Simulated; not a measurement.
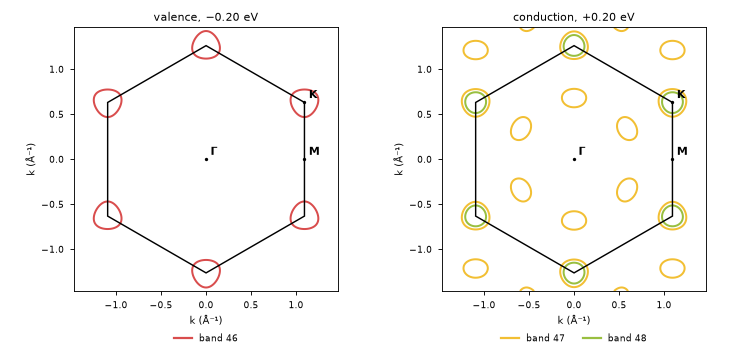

A single layer of WSe2 (space group of the slab cell P-6m2): constant-energy contours at both band edges (energies from each edge).

All numbers here come from DFT PBE, spin-orbit coupling, plane waves, PAW; levels and slopes on a dense k mesh at the converged density. Non-magnetic. Mesh 48×48×1, interpolated with the band slopes. Unrelaxed database geometry. The cell comes from a database of computed structures, not from a measurement.

Masses come from a second pass at points close to the extrema; at the energies drawn a band may no longer be parabolic.

### What kind of gap has this crystal, and what size does the calculation give?

The gap is direct, 1.24 eV at this level of theory, which underestimates gaps and can reorder valleys that lie close.

### Give the valleys and their effective masses.

Valence band (extrema up to 0.20 eV from the edge): two equivalent maxima at K, mass 0.34 mₑ in all directions. Band 46 forms the valence edge.
Conduction band (extrema up to 0.20 eV from the edge): two equivalent minima at K, mass 0.38 mₑ in all directions; six equivalent minima on the K–Γ line, 0.11 eV above the edge, principal masses 0.43 and 0.77 mₑ. Band 47 forms the conduction edge; band 48 begins 0.03 eV higher (at K). Another band lies within 0.06 eV there, so the masses may hold only close to the extrema.

The run behind this (3 atoms in its input) took 2.7 min of wall time on 2 threads of Intel Xeon 6975P-C (Granite Rapids), with a peak memory of 1.9 GiB. The command was `dft run input.yaml --threads 2 --pin off --max-ram 5120MiB --backend cpu --events-out ev --progress --plain --runs-dir out`. The host was shared with other jobs. The program was a development build.
